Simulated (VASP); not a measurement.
# EuZn2As2: magnetic orders, part 2 of 4

Aim: compare collinear orders of EuZn2As2. The start is a computed cell from the Materials Project.

VASP 6.6.1, plane waves and PAW; the level of theory is named at each step.

So far. Step 2 (Magnetic order, 5 atoms, start order ferro): The largest moment at the end is 6.73 μB, and the moments of the cell sum to 6.99 μB.

### Step 3. Magnetic order, 10 atoms, start order antiferro q=(0,1/2,0)

This step: PBE, DFT+U (Eu f 6 eV), spin-polarised, from moments of both signs; plane waves and PAW (Eu, Zn, As) (VASP 6.6.1).

System of this step: EuZn2As2. Symmetry: P-3m1, No. 164, trigonal system. Conventional cell: a = 4.207 Å, b = 4.207 Å, c = 7.088 Å, α = 90.00°, β = 90.00°, γ = 120.00°. Eu has 6 As at 3.08 Å nearest. Zn has 4 As at 2.53 to 2.59 Å nearest. Nearest to As lie 4 Zn at 2.53 to 2.59 Å and 3 Eu at 3.08 Å. Farther neighbours are not listed.

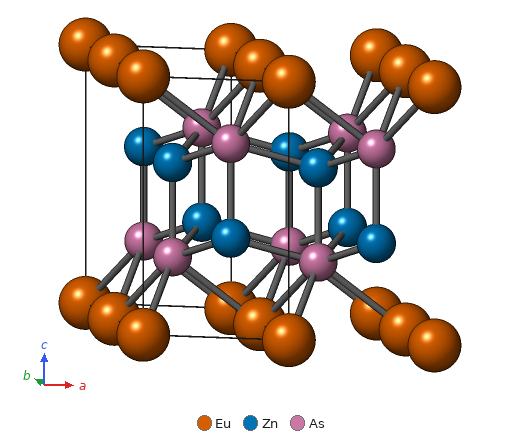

The cell of this step (europium orange, zinc blue, arsenic pink). Bonds to atoms that aren't drawn are left out. 2×1×1 cells are drawn. Some periodic images of atoms are drawn too.

Input file INCAR:

```
SYSTEM = EuZn2As2
PREC = Accurate
ENCUT = 420
EDIFF = 1E-06
NELM = 150
ISMEAR = -1
SIGMA = 0.15
LREAL = .FALSE.
ALGO = Normal
GGA = PE
NBANDS = 63
ISPIN = 2
MAGMOM = 7 -7 0 0 0 0 0 0 0 0
LDAU = .TRUE.
LDAUTYPE = 2
LDAUL = 3 -1 -1
LDAUU = 6 0 0
LDAUJ = 0 0 0
LDAUPRINT = 1
LASPH = .TRUE.
LMAXMIX = 6
AMIX = 0.2
BMIX = 1E-04
AMIX_MAG = 0.8
BMIX_MAG = 1E-04
LORBIT = 11
LWAVE = .FALSE.
LCHARG = .TRUE.
KPAR = 4
```

Input file POSCAR:

```
EuZn2As2
1.0
    4.2070070711      0.0000000000      0.0000000000
   -4.2070070710      7.2867499948      0.0000000000
    0.0000000000      0.0000000000      7.0875974526
Eu Zn As
2 4 4
Direct
    0.0000000000      0.0000000000      0.0000000000
    0.0000000000      0.5000000000      0.0000000000
    0.6666666700      0.1666666650      0.3675067300
    0.6666666700      0.6666666650      0.3675067300
    0.3333333300      0.3333333350      0.6324932700
    0.3333333300      0.8333333350      0.6324932700
    0.6666666700      0.1666666650      0.7330531300
    0.6666666700      0.6666666650      0.7330531300
    0.3333333300      0.3333333350      0.2669468700
    0.3333333300      0.8333333350      0.2669468700
```

Input file KPOINTS:

```
Automatic mesh
0
Gamma
10 5 6
0 0 0
```

PAW data sets: Eu, Zn and As (PBE family, release 64).

On the command line:

```console
$ mpirun -np 4 vasp_std
```

The program printed:

```text
[banner, memory and clock lines left out]
running    4 mpi-ranks, on    1 nodes
 distrk:  each k-point on    1 cores,    4 groups
 distr:  one band on    1 cores,    1 groups

 POSCAR found type information on POSCAR EuZnAs
 POSCAR found :  3 types and      10 ions
 LDA part: xc-table for (Slater+PW92), standard interpolation
 POSCAR, INCAR and KPOINTS ok, starting setup
 FFT: planning ... GRIDC
 FFT: planning ... GRID_SOFT
 FFT: planning ... GRID
 WAVECAR not read
 entering main loop
       N       E                     dE             d eps       ncg     rms          rms(c)
DAV:   1     0.800390548182E+03    0.80039E+03   -0.35781E+04 34771   0.461E+03
DAV:   2     0.181352412682E+03   -0.61904E+03   -0.56614E+03 31398   0.618E+02
DAV:   3    -0.139327085394E+02   -0.19529E+03   -0.18848E+03 31233   0.251E+02
DAV:   4    -0.369880391960E+02   -0.23055E+02   -0.22877E+02 39577   0.889E+01
DAV:   5    -0.409976701545E+02   -0.40096E+01   -0.40010E+01 47240   0.301E+01    0.725E+01
DAV:   6    -0.510326363504E+02   -0.10035E+02   -0.13971E+01 41896   0.407E+01    0.345E+01
DAV:   7    -0.513591591236E+02   -0.32652E+00   -0.51445E+00 47568   0.359E+01    0.207E+01
DAV:   8    -0.512665157266E+02    0.92643E-01   -0.92332E-01 45317   0.119E+01    0.145E+01
DAV:   9    -0.512439920489E+02    0.22524E-01   -0.28598E-01 43824   0.795E+00    0.104E+01
DAV:  10    -0.512823074389E+02   -0.38315E-01   -0.26481E-01 36212   0.243E+00    0.558E+00
DAV:  11    -0.512729699891E+02    0.93374E-02   -0.67326E-02 45238   0.397E+00    0.461E+00
DAV:  12    -0.512755979993E+02   -0.26280E-02   -0.32001E-02 37269   0.926E-01    0.408E+00
DAV:  13    -0.512765267560E+02   -0.92876E-03   -0.12309E-02 40828   0.607E-01    0.293E+00
DAV:  14    -0.512759564378E+02    0.57032E-03   -0.68568E-03 38170   0.488E-01    0.166E+00
DAV:  15    -0.512759206094E+02    0.35828E-04   -0.23491E-03 45863   0.554E-01    0.684E-01
DAV:  16    -0.512760279396E+02   -0.10733E-03   -0.10933E-03 36716   0.170E-01    0.431E-01
DAV:  17    -0.512760236480E+02    0.42916E-05   -0.45025E-04 45953   0.148E-01    0.161E-01
DAV:  18    -0.512760274760E+02   -0.38280E-05   -0.14294E-04 37559   0.737E-02    0.141E-01
DAV:  19    -0.512760354245E+02   -0.79485E-05   -0.78270E-05 41820   0.584E-02    0.167E-01
DAV:  20    -0.512760360363E+02   -0.61186E-06   -0.18038E-05 32187   0.257E-02    0.103E-01
DAV:  21    -0.512760363799E+02   -0.34354E-06   -0.52942E-06 27486   0.299E-02
   1 F= -.51276036E+02 E0= -.51255637E+02  d E =-.407991E-01  mag=     0.0000
```

Wall time 9.1 min (4 MPI ranks of AMD EPYC 9R45, shared host); peak memory 5.3 GiB; 34 min of CPU time.

OUTCAR, selected parts (step 3):

```text
  LATTYP: Found a simple orthorhombic cell.
 ALAT       =     4.2070070711
 B/A-ratio  =     1.6847125124
 C/A-ratio  =     1.7320508075

 Subroutine GETGRP returns: Found  4 space group operations
 (whereof  4 operations were pure point group operations)

The static configuration has the point symmetry C_2h.

 Found     96 irreducible k-points:

   k-points           NKPTS =     96   k-points in BZ     NKDIM =     96   number of bands    NBANDS=     63

   dimension x,y,z NGX =    28 NGY =   56 NGZ =   48
   dimension x,y,z NGXF=    56 NGYF=  112 NGZF=   96

   ENCUT  =  420.0 eV  30.87 Ry    5.56 a.u.   7.03 14.06 11.84*2*pi/ulx,y,z

   NELECT =     102.0000    total number of electrons

atom =   1  type =  1  l = 3

 onsite density matrix

spin component  1

  0.9722 -0.0000 -0.0001 -0.0008 -0.0000  0.0002 -0.0000
 -0.0000  0.9739 -0.0000 -0.0000  0.0032 -0.0000 -0.0003
 -0.0001 -0.0000  0.9734  0.0000  0.0000  0.0027  0.0000
 -0.0008 -0.0000  0.0000  0.9765 -0.0000  0.0001 -0.0000
 -0.0000  0.0032  0.0000 -0.0000  0.9727  0.0000  0.0003
  0.0002 -0.0000  0.0027  0.0001  0.0000  0.9741  0.0000
 -0.0000 -0.0003  0.0000 -0.0000  0.0003  0.0000  0.9764

spin component  2

  0.0011 -0.0000 -0.0000  0.0009 -0.0000 -0.0000  0.0000
 -0.0000  0.0022  0.0000 -0.0000 -0.0004  0.0000  0.0000
 -0.0000  0.0000  0.0011 -0.0000  0.0000 -0.0004  0.0000
  0.0009 -0.0000 -0.0000  0.0010 -0.0000 -0.0000  0.0000
 -0.0000 -0.0004  0.0000 -0.0000  0.0011 -0.0000  0.0000
 -0.0000  0.0000 -0.0004 -0.0000 -0.0000  0.0022 -0.0000
  0.0000  0.0000  0.0000  0.0000  0.0000 -0.0000  0.0007

 occupancies and eigenvectors

  o =  0.0002  v =  0.0000  0.0000  0.0000  0.0000  0.0000  0.0000  0.0000  0.6754 -0.0000 -0.0058 -0.7375  0.0000 -0.0009  0.0000      0.0000  0.0000  0.0000  0.0000  0.0000  0.0000  0.0000  0.0000  0.0000  0.0000  0.0000  0.0000  0.0000  0.0000
  o =  0.0007  v =  0.0000  0.0000  0.0000  0.0000  0.0000  0.0000  0.0000 -0.0000 -0.0160 -0.0000 -0.0000 -0.0599 -0.0000  0.9981      0.0000  0.0000  0.0000  0.0000  0.0000  0.0000  0.0000  0.0000  0.0000  0.0000  0.0000  0.0000  0.0000  0.0000
  o =  0.0009  v =  0.0000  0.0000  0.0000  0.0000  0.0000  0.0000  0.0000  0.0000  0.2939 -0.0000  0.0000  0.9538 -0.0000  0.0620      0.0000  0.0000  0.0000  0.0000  0.0000  0.0000  0.0000  0.0000  0.0000  0.0000  0.0000  0.0000  0.0000  0.0000
  o =  0.0010  v =  0.0000  0.0000  0.0000  0.0000  0.0000  0.0000  0.0000  0.0119  0.0000  0.9589  0.0030  0.0000  0.2836  0.0000      0.0000  0.0000  0.0000  0.0000  0.0000  0.0000  0.0000  0.0000  0.0000  0.0000  0.0000  0.0000  0.0000  0.0000
  o =  0.0019  v =  0.0000  0.0000  0.0000  0.0000  0.0000  0.0000  0.0000 -0.7366 -0.0000  0.0229 -0.6747  0.0000 -0.0395 -0.0000      0.0000  0.0000  0.0000  0.0000  0.0000  0.0000  0.0000  0.0000  0.0000  0.0000  0.0000  0.0000  0.0000  0.0000
  o =  0.0023  v =  0.0000  0.0000  0.0000  0.0000  0.0000  0.0000  0.0000  0.0333  0.0000  0.2829  0.0294 -0.0000 -0.9581  0.0000      0.0000  0.0000  0.0000  0.0000  0.0000  0.0000  0.0000  0.0000  0.0000  0.0000  0.0000  0.0000  0.0000  0.0000
  o =  0.0023  v =  0.0000  0.0000  0.0000  0.0000  0.0000  0.0000  0.0000  0.0000 -0.9557  0.0000  0.0000  0.2943 -0.0000  0.0024      0.0000  0.0000  0.0000  0.0000  0.0000  0.0000  0.0000  0.0000  0.0000  0.0000  0.0000  0.0000  0.0000  0.0000
  o =  0.9700  v =  0.0000 -0.6399 -0.0000 -0.0000  0.7658  0.0000 -0.0643  0.0000  0.0000  0.0000  0.0000  0.0000  0.0000  0.0000      0.0000  0.0000  0.0000  0.0000  0.0000  0.0000  0.0000  0.0000  0.0000  0.0000  0.0000  0.0000  0.0000  0.0000
  o =  0.9710  v =  0.1567 -0.0000  0.7425  0.0296  0.0000 -0.6506 -0.0000  0.0000  0.0000  0.0000  0.0000  0.0000  0.0000  0.0000      0.0000  0.0000  0.0000  0.0000  0.0000  0.0000  0.0000  0.0000  0.0000  0.0000  0.0000  0.0000  0.0000  0.0000
  o =  0.9721  v =  0.9696  0.0000 -0.1335  0.1846 -0.0000  0.0896  0.0000  0.0000  0.0000  0.0000  0.0000  0.0000  0.0000  0.0000      0.0000  0.0000  0.0000  0.0000  0.0000  0.0000  0.0000  0.0000  0.0000  0.0000  0.0000  0.0000  0.0000  0.0000
  o =  0.9764  v = -0.0554  0.0000 -0.6443  0.1844  0.0000 -0.7402  0.0000  0.0000  0.0000  0.0000  0.0000  0.0000  0.0000  0.0000      0.0000  0.0000  0.0000  0.0000  0.0000  0.0000  0.0000  0.0000  0.0000  0.0000  0.0000  0.0000  0.0000  0.0000
  o =  0.9765  v = -0.0000 -0.0904 -0.0000  0.0000 -0.1581 -0.0000 -0.9833  0.0000  0.0000  0.0000  0.0000  0.0000  0.0000  0.0000      0.0000  0.0000  0.0000  0.0000  0.0000  0.0000  0.0000  0.0000  0.0000  0.0000  0.0000  0.0000  0.0000  0.0000
  o =  0.9766  v =  0.0000 -0.7631 -0.0000 -0.0000 -0.6234 -0.0000  0.1704  0.0000  0.0000  0.0000  0.0000  0.0000  0.0000  0.0000      0.0000  0.0000  0.0000  0.0000  0.0000  0.0000  0.0000  0.0000  0.0000  0.0000  0.0000  0.0000  0.0000  0.0000
  o =  0.9766  v =  0.1797  0.0000 -0.1259 -0.9649  0.0000 -0.1443 -0.0000  0.0000  0.0000  0.0000  0.0000  0.0000  0.0000  0.0000      0.0000  0.0000  0.0000  0.0000  0.0000  0.0000  0.0000  0.0000  0.0000  0.0000  0.0000  0.0000  0.0000  0.0000

atom =   2  type =  1  l = 3

 onsite density matrix

spin component  1

spin component  2

 occupancies and eigenvectors

[...]
o =  0.9764  v =  0.0000  0.0000  0.0000  0.0000  0.0000  0.0000  0.0000 -0.0554  0.0000 -0.6443  0.1844  0.0000 -0.7402  0.0000      0.0000  0.0000  0.0000  0.0000  0.0000  0.0000  0.0000  0.0000  0.0000  0.0000  0.0000  0.0000  0.0000  0.0000
  o =  0.9765  v =  0.0000  0.0000  0.0000  0.0000  0.0000  0.0000  0.0000 -0.0000 -0.0904 -0.0000  0.0000 -0.1581 -0.0000 -0.9833      0.0000  0.0000  0.0000  0.0000  0.0000  0.0000  0.0000  0.0000  0.0000  0.0000  0.0000  0.0000  0.0000  0.0000
  o =  0.9766  v =  0.0000  0.0000  0.0000  0.0000  0.0000  0.0000  0.0000  0.0000 -0.7631 -0.0000 -0.0000 -0.6234 -0.0000  0.1704      0.0000  0.0000  0.0000  0.0000  0.0000  0.0000  0.0000  0.0000  0.0000  0.0000  0.0000  0.0000  0.0000  0.0000
  o =  0.9766  v =  0.0000  0.0000  0.0000  0.0000  0.0000  0.0000  0.0000  0.1797  0.0000 -0.1259 -0.9649  0.0000 -0.1443 -0.0000      0.0000  0.0000  0.0000  0.0000  0.0000  0.0000  0.0000  0.0000  0.0000  0.0000  0.0000  0.0000  0.0000  0.0000

 E-fermi :   3.6702

 spin component 1
 k-point     1 :       0.0000    0.0000    0.0000
  band No.  band energies     occupation
    ...
     47       2.3321      0.99987
     48       2.4124      0.99977
     49       3.5377      0.70749
     50       3.5478      0.69328
     51       3.5526      0.68653
     52       3.8017      0.29375
     53       3.9427      0.13979
     54       4.2777      0.01712
     55       5.3772      0.00001
     56       5.9791      0.00000
    ...

 k-point     2 :       0.1000   -0.0000    0.0000
  band No.  band energies     occupation
    ...
     47       2.3467      0.99985
     48       2.3771      0.99982
     49       2.7109      0.99833
     50       3.2919      0.92566
     51       3.3144      0.91465
     52       4.4371      0.00598
     53       4.5861      0.00222
     54       4.8495      0.00038
     55       5.6659      0.00000
     56       6.2134      0.00000
    ...

 k-point     3 :       0.2000   -0.0000    0.0000
  band No.  band energies     occupation
    ...
     47       2.3507      0.99985
     48       2.3659      0.99983
     49       2.4421      0.99972
     50       2.8320      0.99627
     51       2.8531      0.99571
     52       4.7633      0.00068
     53       5.3069      0.00002
     54       5.7192      0.00000
     55       6.1903      0.00000
     56       6.2556      0.00000
    ...

 k-point     4 :       0.3000    0.0000    0.0000
  band No.  band energies     occupation
    ...
     47       2.3411      0.99986
     48       2.3673      0.99983
     49       2.4061      0.99978
     50       2.5068      0.99957
     51       2.5199      0.99953
     52       4.3729      0.00915
     53       5.6705      0.00000
     54       5.8490      0.00000
     55       6.2398      0.00000
     56       6.6545      0.00000
    ...

  Total        2.8474926      2.8760430      3.3449543      0.0000000      0.0103427      0.0000000
  in kB       20.9974733     21.2080043     24.6657664      0.0000000      0.0762674      0.0000000
  external PRESSURE =      22.2904147 kB  Pullay stress =       0.0000000 kB

  energy-cutoff  :      420.00
  volume of cell :      217.27
      direct lattice vectors                 reciprocal lattice vectors
     4.207007071  0.000000000  0.000000000     0.237698673  0.137235393  0.000000000
    -4.207007071  7.286749995  0.000000000     0.000000000  0.137235393  0.000000000
     0.000000000  0.000000000  7.087597453     0.000000000  0.000000000  0.141091534

 POSITION                                       TOTAL-FORCE (eV/Angst)
 -----------------------------------------------------------------------------------
      0.00000      0.00000      0.00000         0.000000      0.000000      0.000000
     -2.10350      3.64337      0.00000         0.000000      0.000000      0.000000
      2.10350      1.21446      2.60474         0.000000      0.000613      0.004856
      0.00000      4.85783      2.60474         0.000000      0.000613      0.004856
     -0.00000      2.42892      4.48286        -0.000000     -0.000613     -0.004856
     -2.10350      6.07229      4.48286        -0.000000     -0.000613     -0.004856
      2.10350      1.21446      5.19559        -0.000000     -0.000897      0.073616
      0.00000      4.85783      5.19559        -0.000000     -0.000897      0.073616
     -0.00000      2.42892      1.89201         0.000000      0.000897     -0.073616
     -2.10350      6.07229      1.89201         0.000000      0.000897     -0.073616
 -----------------------------------------------------------------------------------
    total drift:                                0.000000      0.000000      0.000000

  FREE ENERGIE OF THE ION-ELECTRON SYSTEM (eV)
  ---------------------------------------------------
  free  energy   TOTEN  =       -51.2760363799 eV

  energy  without entropy=      -51.2352372418  energy(sigma->0) =      -51.25563681

 total charge
# of ion       s       p       d       f       tot
--------------------------------------------------
    1        2.033   5.772   0.294   6.820  14.920
    2        2.033   5.772   0.294   6.820  14.920
    3        0.548   0.442   9.758   0.000  10.747
    4        0.548   0.442   9.758   0.000  10.747
    5        0.548   0.442   9.758   0.000  10.747
    6        0.548   0.442   9.758   0.000  10.747
    7        1.205   1.610   0.024   0.000   2.839
    8        1.205   1.610   0.024   0.000   2.839
    9        1.205   1.610   0.024   0.000   2.839
   10        1.205   1.610   0.024   0.000   2.839
--------------------------------------------------
tot         11.077  19.751  39.713  13.641  84.182

 magnetization (x)
# of ion       s       p       d       f       tot
--------------------------------------------------
    1       -0.013  -0.115   0.053   6.803   6.727
    2        0.013   0.115  -0.053  -6.803  -6.727
    3        0.000   0.003  -0.000   0.000   0.003
    4       -0.000  -0.003   0.000   0.000  -0.003
    5       -0.000  -0.003   0.000   0.000  -0.003
    6        0.000   0.003  -0.000   0.000   0.003
    7       -0.001  -0.004   0.001   0.000  -0.004
    8        0.001   0.004  -0.001   0.000   0.004
    9        0.001   0.004  -0.001   0.000   0.004
   10       -0.001  -0.004   0.001   0.000  -0.004
--------------------------------------------------
tot          0.000   0.000  -0.000  -0.000  -0.000

[... 7 further parts left out ...]
```

The magnetic state follows from one typed start and may not be the lowest. The gap is read on the k-mesh alone, so it is an upper bound where the band edges lie off the mesh. The gap is under twice the smearing width, so the edge states are partly filled and the run can't tell a small gap from a semimetal.

Numbers from this step:

```
electronic cycles              : 21
electrons                      : 102
free energy (TOTEN)            : -51.2760 eV
energy at zero smearing        : -51.2556 eV
Fermi energy                   : 3.670 eV
metallic                       : no
gap on the k-mesh              : 0.1587 eV
least direct gap on the k-mesh : 0.2491 eV
```

Spin moment in the PAW sphere by atom:

```csv
atom,spin moment in the PAW sphere (μB)
Eu1,6.73
Eu2,-6.73
Zn3,0.00
Zn4,0.00
Zn5,0.00
Zn6,0.00
As7,0.00
As8,0.00
As9,0.00
As10,0.00
```

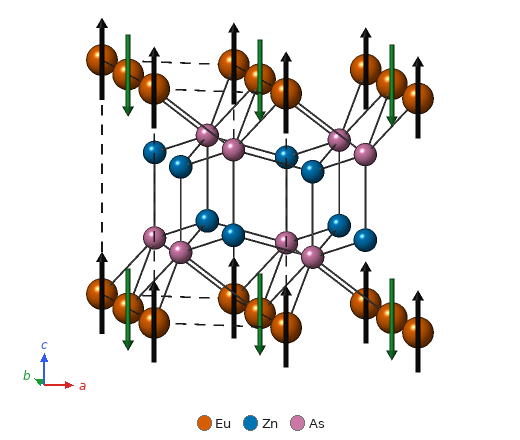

Spin moment in the PAW sphere as arrows, the longest 6.73 μB. Up and down stand for the sign. Arrows give size and sign along the axis of quantisation, drawn up and down the page. The two directions have two colours. Bonds to atoms that aren't drawn are left out. 2×1×1 cells are drawn. Some periodic images of atoms are drawn too.

Force by atom:

```csv
atom,x (eV/Å),y (eV/Å),z (eV/Å),size
Eu1,0.0000,0.0000,0.0000,0.0000
Eu2,0.0000,0.0000,0.0000,0.0000
Zn3,0.0000,0.0006,0.0049,0.0049
Zn4,0.0000,0.0006,0.0049,0.0049
Zn5,0.0000,-0.0006,-0.0049,0.0049
Zn6,0.0000,-0.0006,-0.0049,0.0049
As7,0.0000,-0.0009,0.0736,0.0736
As8,0.0000,-0.0009,0.0736,0.0736
As9,0.0000,0.0009,-0.0736,0.0736
As10,0.0000,0.0009,-0.0736,0.0736
```

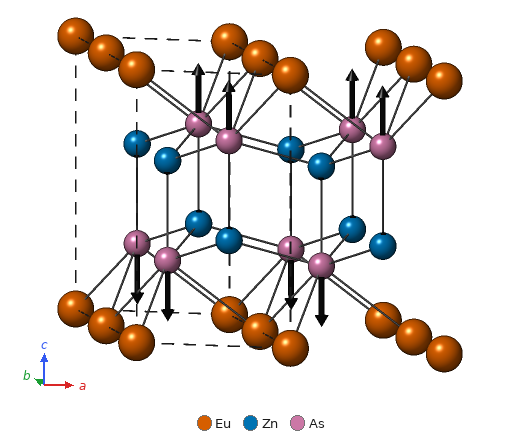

Force as arrows, the longest 0.0736 eV/Å. Bonds to atoms that aren't drawn are left out. 2×1×1 cells are drawn. Some periodic images of atoms are drawn too.

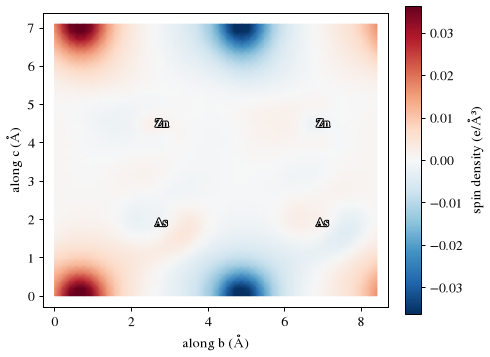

Spin density in the bc plane at fractional x = 0.333, with atoms of Zn and As within 0.2 Å of it.

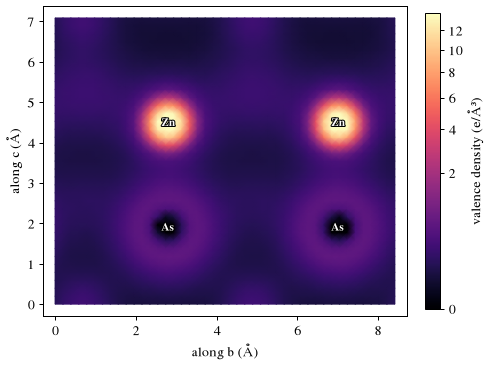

Valence density in the bc plane at fractional x = 0.333, with atoms of Zn and As within 0.2 Å of it. It is the smooth field of the valence electrons, not physical close to the nuclei. The colour scale is stretched toward low values.

The largest moment at the end is 6.73 μB, and the moments of the cell sum to 0.00 μB.

(Part 2 of 4 ends here.)

[Lines on the potential files, build, host, timing and source positions are cut from VASP's logs without a mark.]

[Logs are printed without paths, hosts, clocks, repeated set-up lines and the standing remarks that a program may print on its own settings, such as how far it seeks lower states.]

[Hosts, paths, dates, database ids (printed as entryN), source tags and the programs' standing remarks are cut or masked in the printed files.]

[Runs that stopped without an error message from VASP are left out.]

[In band tables of VASP the shares of atoms and orbitals are scaled to a sum of 1 inside the atoms' spheres.]
